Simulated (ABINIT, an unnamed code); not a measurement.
**InP (F-43m): modes at Γ and the response to a field**

Aim: the zone-centre modes of InP (F-43m).

Main program and level: ABINIT 10.8.3; DFT LDA, scalar-relativistic, plane waves, PseudoDojo norm-conserving pseudopotentials.

**Measured values to reproduce.**

For InP, zinc blende (bulk InP reference crystal), “Universal growth of ultra-thin III–V semiconductor single crystals” (2020, pmc:7414113) gives, by Raman, 532 nm excitation: Raman mode (TO, bulk) 306 cm⁻¹ [bulk reference spectrum shown in the supplement; assignment to TO implied by order].

Most raw output is cut from this account.

The database entry behind the starting cell differs from later determinations by our own check (0.1 to 0.3 % short, probably kX units), so it need not match the best structure at ambient conditions.

In doubt: the program warns that the response may not be converged on this k-mesh (step 8), which bears on the force constants and all frequencies.

## 1. Starting point

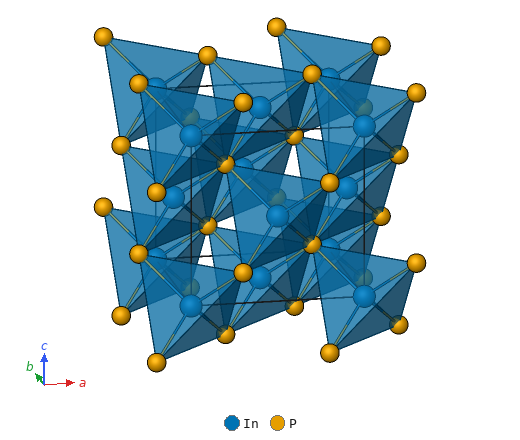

The starting structure, seen slightly off an axis (indium blue, phosphorus orange). This picture shows the conventional cell, with its axes. Some periodic images of atoms are drawn too.

## 2. Relaxing the cell and atoms

The harmonic expansion needs vanishing forces, and a free crystal bears no stress, so cell and atoms are brought to rest. Stress is more sensitive to the basis than forces are: the last 3 Ha under the cutoff are smoothed with ecutsm, and the cutoff is raised above that of the later runs.

The starting cell comes from a relaxation made beforehand in the unnamed code (LDA, PseudoDojo NC).

relax.abi reads:

```
# relaxation
ionmov 2
optcell 2
dilatmx 1.08
ntime 40
tolmxf 1.0d-05
tolvrs 1.0d-14
prtwf 0
prtden 0
chksymtnons 0

# basis, mesh and filling
ecut 39.0
ecutsm 3.0
ngkpt 10 10 10
nshiftk 1
shiftk 0.0 0.0 0.0
istwfk *1
occopt 1
nband 9
nstep 100
diemac 9.0
prtebands 0
prtgsr 0
useylm 1

# cell and atoms
acell 7.781276602 7.781276602 7.781276602
rprim 
    0.0 0.7071067812 0.7071067812
    0.7071067812 0.0 0.7071067812
    0.7071067812 0.7071067812 0.0
ntypat 2
znucl 49 15
natom 2
typat 1 2
xred 
    0.0 0.0 0.0
    0.25 0.25 0.25
pp_dirpath "./pseudo"
pseudos "In.upf, P.upf"
```

The run is started by

```
> OMP_NUM_THREADS=1 mpirun -n 4 abinit relax.abi > relax.log
```

Little changed from the start: no atom moved by 0.005 Å and no cell edge by 0.1 %.

This step gave:

* volume per atom: 24.68 Å³
* pressure: 2.52e-6 GPa

## 3. Ground state

The response is built on these wavefunctions, so the potential is converged far more tightly than an energy would need. The mesh is shifted off Γ, since shifted meshes converge sums over the zone faster.

gs.abi reads:

```
# ground state
tolvrs 1.0d-16
prtden 1
prtwf 1

# basis, mesh and filling
ecut 31.0
ngkpt 8 8 8
nshiftk 4
shiftk 
    0.5 0.5 0.5
    0.5 0.0 0.0
    0.0 0.5 0.0
    0.0 0.0 0.5
istwfk *1
occopt 1
nband 9
nstep 100
diemac 9.0
prtebands 0
prtgsr 0
useylm 1

# cell and atoms
acell 7.780833968 7.780833968 7.780833968
rprim 
    0.0 0.7071067812 0.7071067812
    0.7071067812 0.0 0.7071067812
    0.7071067812 0.7071067812 0.0
ntypat 2
znucl 49 15
natom 2
typat 1 2
xred 
    0.0 0.0 0.0
    0.25 0.25 0.25
pp_dirpath "./pseudo"
pseudos "In.upf, P.upf"
```

The run is started by

```
> OMP_NUM_THREADS=1 mpirun -n 4 abinit gs.abi > gs.log
```

This step gave:

```
pressure : -0.5754 GPa
```

The cell stands at -0.58 GPa: the relaxation ran with a smoothed and higher cutoff and on another k mesh.

## 4. The gap at rest

Empty bands on the ground state's density check that the gap assumed so far is there in this cell.

gap.abi reads:

```
# empty bands on the ground state's density
iscf -2
getden_filepath "gso_DEN"
tolwfr 1.0d-12
nbdbuf 2
prtwf 0

# basis, mesh and filling
ecut 31.0
ngkpt 12 12 12
nshiftk 1
shiftk 0.0 0.0 0.0
istwfk *1
occopt 1
nband 13
nstep 100
diemac 9.0
prtebands 0
prtgsr 0
useylm 1

# cell and atoms
acell 7.780833968 7.780833968 7.780833968
rprim 
    0.0 0.7071067812 0.7071067812
    0.7071067812 0.0 0.7071067812
    0.7071067812 0.7071067812 0.0
ntypat 2
znucl 49 15
natom 2
typat 1 2
xred 
    0.0 0.0 0.0
    0.25 0.25 0.25
pp_dirpath "./pseudo"
pseudos "In.upf, P.upf"
```

The run is started by

```
> OMP_NUM_THREADS=1 mpirun -n 4 abinit gap.abi > gap.log
```

Numbers from this step:

```yaml
gap_on_the_k_mesh: 0.5943 eV
```

In this cell the gap on the mesh is 0.59 eV, direct, so fixed occupations hold.

## 5. Linear response at Γ

The derivative of the wavefunctions by k comes first, since the response to a field is built on it; then the field and the displacements that symmetry doesn't supply are solved at q = 0.

It reads the wavefunctions written in step 3.

dfpt_gamma.abi reads:

```
ndtset 2

# common to the responses
getwfk_filepath "gso_WFK"
kptopt 2
nqpt 1
qpt 0.0 0.0 0.0
asr 0
chneut 0

# d/dk
rfelfd1 2
rfdir1 1 1 1
iscf1 -3
tolwfr1 1.0d-20

# displacements, field
rfphon2 1
rfatpol2 1 2
rfdir2 1 1 1
rfelfd2 3
getddk2 1
tolvrs2 1.0d-10
prtwf2 0

# basis, mesh and filling
ecut 31.0
ngkpt 8 8 8
nshiftk 4
shiftk 
    0.5 0.5 0.5
    0.5 0.0 0.0
    0.0 0.5 0.0
    0.0 0.0 0.5
istwfk *1
occopt 1
nband 9
nstep 100
diemac 9.0
prtebands 0
prtgsr 0
useylm 1

# cell and atoms
acell 7.780833968 7.780833968 7.780833968
rprim 
    0.0 0.7071067812 0.7071067812
    0.7071067812 0.0 0.7071067812
    0.7071067812 0.7071067812 0.0
ntypat 2
znucl 49 15
natom 2
typat 1 2
xred 
    0.0 0.0 0.0
    0.25 0.25 0.25
pp_dirpath "./pseudo"
pseudos "In.upf, P.upf"
```

The run is started by

```
> OMP_NUM_THREADS=1 mpirun -n 4 abinit dfpt_gamma.abi > dfpt_gamma.log
```

Numbers from this step:

```
miss of the charge sum rule                                       : 0.004993 e
largest acoustic frequency at the zone centre before the sum rule : 0.35 cm⁻¹
highest optical zone-centre mode (no LO-TO term)                  : 304.1 cm⁻¹
lowest optical zone-centre mode                                   : 304.1 cm⁻¹
mean high-frequency dielectric constant                           : 11.53
largest Born charge in size (third of the trace)                  : 2.462 e
```

Born charge (rows field, columns displacement), before the sum rule (e), principal values of the symmetric part by kind of site:

| atom | atoms with these values | low | middle | high | mean |
| --- | --- | --- | --- | --- | --- |
| In1 | 1 | 2.46 | 2.46 | 2.46 | 2.46 |
| P2 | 1 | -2.46 | -2.46 | -2.46 | -2.46 |

In full for In1:

```
2.46 0.00 0.00
0.00 2.46 0.00
0.00 0.00 2.46
```

High-frequency dielectric tensor:

```
11.53  0.00  0.00
 0.00 11.53  0.00
 0.00  0.00 11.53
```

The acoustic modes at Γ come out as far as 0.3 cm⁻¹ from zero, where they should vanish, a small numerical error; the Born charges miss their sum rule by 0.0050 e, which is good.

## 6. Modes with the sum rule

anaddb reads the merged derivatives, imposes the acoustic sum rule and charge neutrality, and adds the LO-TO term along chosen directions.

anaddb.abi reads:

```
ddb_filepath "gamma_DDB"
output_file "anaddb.abo"
outdata_prefix "anaddb"
asr 1
chneut 1
enunit 2
eivec 1
nph1l 1
qph1l 0.0 0.0 0.0 1.0
dieflag 1
nph2l 3
qph2l 
    1.0 0.0 0.0 0.0
    0.0 0.0 1.0 0.0
    1.0 1.0 1.0 0.0
```

mrgddb.in reads:

```
gamma_DDB
merged
2
dfpt_gammao_DS2_DDB
gso_DDB
```

The run is started by

```
> mrgddb < mrgddb.in > mrgddb.log
> OMP_NUM_THREADS=1 anaddb anaddb.abi > anaddb.log
```

This step gave:

- mean static dielectric constant: 14.20
- highest mode moved by the LO-TO term: 337.6 cm⁻¹

No LO-TO term; unit eigenvectors of the mass-weighted matrix, from anaddb's displacements. The modes at Γ (shares of kinetic energy by element, %):

| mode | frequency (cm⁻¹) | symmetry | In % | P % |
| --- | --- | --- | --- | --- |
| 1 | 0.0 | acoustic | 79 | 21 |
| 2 | 0.0 | acoustic | 79 | 21 |
| 3 | 0.0 | acoustic | 79 | 21 |
| 4 | 304.1 | T2 | 21 | 79 |
| 5 | 304.1 | T2 | 21 | 79 |
| 6 | 304.1 | T2 | 21 | 79 |

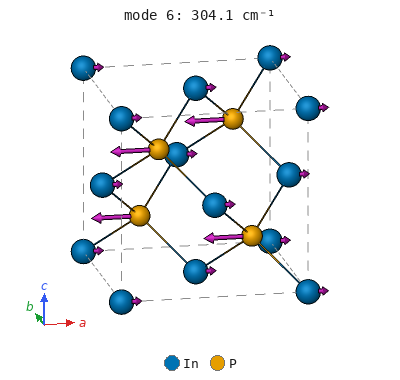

Displacement patterns of mode 6 at Γ; arrows are exaggerated. Bonds to atoms that aren't drawn are left out. Some periodic images of atoms are drawn too.

Trace of the oscillator strength, degenerate modes summed. Infrared lines, with heights relative to the strongest:

| position (cm⁻¹) | lines merged | IR intensity, relative |
| --- | --- | --- |
| 304 | 3 | 100 |

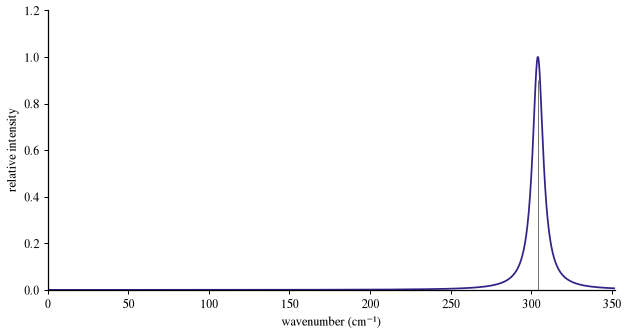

The infrared spectrum, broadened with Lorentzians of width 8 cm⁻¹; bars mark the lines.

Static dielectric tensor (ions relaxed, fixed cell):

```
14.20  0.00  0.00
 0.00 14.20  0.00
 0.00  0.00 14.20
```

The rule moves no optical mode by more than 0.1 cm⁻¹.

## 7. Sum rules set otherwise (asr 0)

Without the rule the raw error of the acoustic modes shows.

anaddb.abi, as its differences from that of step 6:

```diff
@@ -3,4 +3,4 @@
 outdata_prefix "anaddb"
-asr 1
-chneut 1
+asr 0
+chneut 0
 enunit 2
```

mrgddb.in is that of step 6.

Read from the output:

| Quantity | Value |
| --- | --- |
| mean static dielectric constant | 14.21 |

Zone-centre frequencies as printed; negative means imaginary. Modes:

| mode | frequency (cm⁻¹) |
| --- | --- |
| 1 | 0.35 |
| 2 | 0.35 |
| 3 | 0.35 |
| 4 | 304.1 |
| 5 | 304.1 |
| 6 | 304.1 |

## 8. The same in the unnamed code

The same cell, potentials and cutoff go through another code, on another k mesh. Its k mesh is centred on Γ.

This step: DFT LDA, scalar-relativistic, plane waves, PseudoDojo norm-conserving pseudopotentials (unnamed code).

input.yaml reads:

```yaml
crystal:
  lattice:
    - [0.0, 2.9114697575, 2.9114697575]
    - [2.9114697575, 0.0, 2.9114697575]
    - [2.9114697575, 2.9114697575, 0.0]
  atoms:
    - { symbol: In, position: [0.0, 0.0, 0.0] }
    - { symbol: P, position: [0.25, 0.25, 0.25] }
kpoints:
  mp_grid: { grid: [12, 12, 12] }
hamiltonian:
  xc: lda
  pseudopotentials: { kind: nc, accuracy: standard }
scf:
  occupations: { method: fixed }
output:
  eigenvalues: true
basis:
  ecutwfc: 843.553
phonons:
  method: dfpt
  dielectric: true
  rigid_motions: translations
```

The run is started by

```
> dft run input.yaml --threads 4 --pin off --max-ram 16384MiB --backend cpu --events-out ev --progress --plain --runs-dir out
```

It took 73 s on 4 threads; peak memory 1.8 GiB.

Numbers from this step:

| Item | Value |
| --- | --- |
| sum-rule residual before enforcement | 2.45e-4 eV/Å² |
| miss of the charge sum rule | 8.93e-4 e |
| estimated error of the dielectric tensor | 0.03476 |
| estimated error of the Born charges | 0.01446 e |
| mean high-frequency dielectric constant | 11.60 |
| largest Born charge in size (third of the trace) | 2.461 e |
| mean static dielectric constant | 14.27 |
| highest mode moved by the LO-TO term | 337.4 cm⁻¹ |

Transverse modes. Lines of the infrared spectrum (strongest = 100):

| position (cm⁻¹) | label | IR intensity ((D/Å)²/amu), degenerate modes summed, relative |
| --- | --- | --- |
| 304 | T2 | 100 |

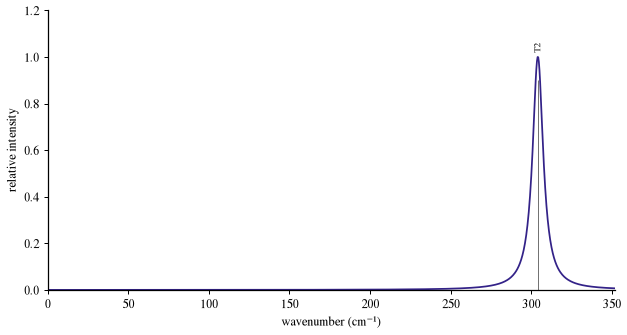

The infrared spectrum, broadened with Lorentzians of width 8 cm⁻¹; bars mark the lines.

The log warns that the force constants on this k mesh are to be taken as unconverged.

## 9. Side by side: ABINIT PseudoDojo and the unnamed code, PseudoDojo

Worked out from the results:

```yaml
root_mean_square_difference: 0.01 cm⁻¹
largest_difference: 0.01 cm⁻¹
```

Frequencies side by side, by row:

| q (reciprocal lattice) | mode | ABINIT PseudoDojo (cm⁻¹) | unnamed code, PseudoDojo (cm⁻¹) |
| --- | --- | --- | --- |
| 0 0 0 | 1 | 0 | 0 |
| 0 0 0 | 2 | 0 | 0 |
| 0 0 0 | 3 | 0 | 0 |
| 0 0 0 | 4 | 304.1 | 304.1 |
| 0 0 0 | 5 | 304.1 | 304.1 |
| 0 0 0 | 6 | 304.1 | 304.1 |

The two runs side by side. Further quantities:

| quantity | ABINIT PseudoDojo | unnamed code, PseudoDojo |
| --- | --- | --- |
| mean ε∞ | 11.53 | 11.6 |
| largest Born charge in size (e; the first before, the second after the charge sum rule) | 2.462 | 2.461 |
| summed IR intensity ((D/Å)²/amu) | 17.17 | 17.18 |

At the zone centre the largest difference (acoustic modes at Γ apart) is 0.003 % of the highest mode.

## 10. What came out

```
space group after relaxation                                           : F-43m
volume per atom                                                        : 24.7 Å³
highest optical zone-centre mode (no LO-TO term)                       : 304.1 cm⁻¹
highest mode moved by the LO-TO term                                   : 337.6 cm⁻¹
mean high-frequency dielectric constant                                : 11.5
largest Born charge in size (third of the trace)                       : 2.46 e
mean static dielectric constant                                        : 14.2
imaginary optical modes at the zone centre (no q mesh in this session) : none
largest difference from the unnamed code, PseudoDojo                             : 0.01 cm⁻¹
```

What this shows: At the LDA level the optical modes of InP (F-43m) at the zone centre (no LO-TO term) lie at 304 cm⁻¹. The base run prints -0.58 GPa, mostly the error of a finite basis; the relaxation, with a smoothed and higher cutoff, had brought the cell to rest. Along the directions run, the highest mode that the macroscopic field moves lies at 338 cm⁻¹. Lattice motion raises the mean dielectric constant from 11.53 to 14.20. The Born charge of In is 2.457 e against a formal charge of +3, somewhat under it. The Lyddane-Sachs-Teller relation holds: (ωLO/ωTO)² is 1.23 and ε₀/ε∞ is 1.23. ABINIT PseudoDojo and the unnamed code, PseudoDojo agree to 0.01 cm⁻¹ (0.003 % of the highest mode compared) on all solved modes but the acoustic ones at Γ, without the LO-TO term. These are harmonic frequencies at zero temperature: anharmonic shifts and linewidths and thermal expansion are left out. The unnamed code warns that the cutoff lies 11 % under the one recommended for these files; agreement at one cutoff is not convergence. The unnamed code's log warns that force constants on this k mesh are to be taken as unconverged.

Comparison with the measured values:

| quantity | measured | LDA PseudoDojo norm-conserving, ABINIT |
| --- | --- | --- |
| Raman mode, TO, bulk (cm⁻¹) | 306 | 304 (-0.6 %) |

Measured values from pmc:7414113 (2020).

How well it matches: The Raman mode is off by -0.6 %. Zero-point motion and thermal expansion are not in the computed Raman mode. Limits of convergence are named above.

[Host names and launcher messages were left out of these logs when they were recorded.]

[Logs are printed without paths, hosts, clocks, repeated set-up lines and the standing remarks that a program may print on its own settings, such as how far it seeks lower states.]

[Hosts, paths, dates, database ids (printed as entryN), source tags and the programs' standing remarks are cut or masked in the printed files.]
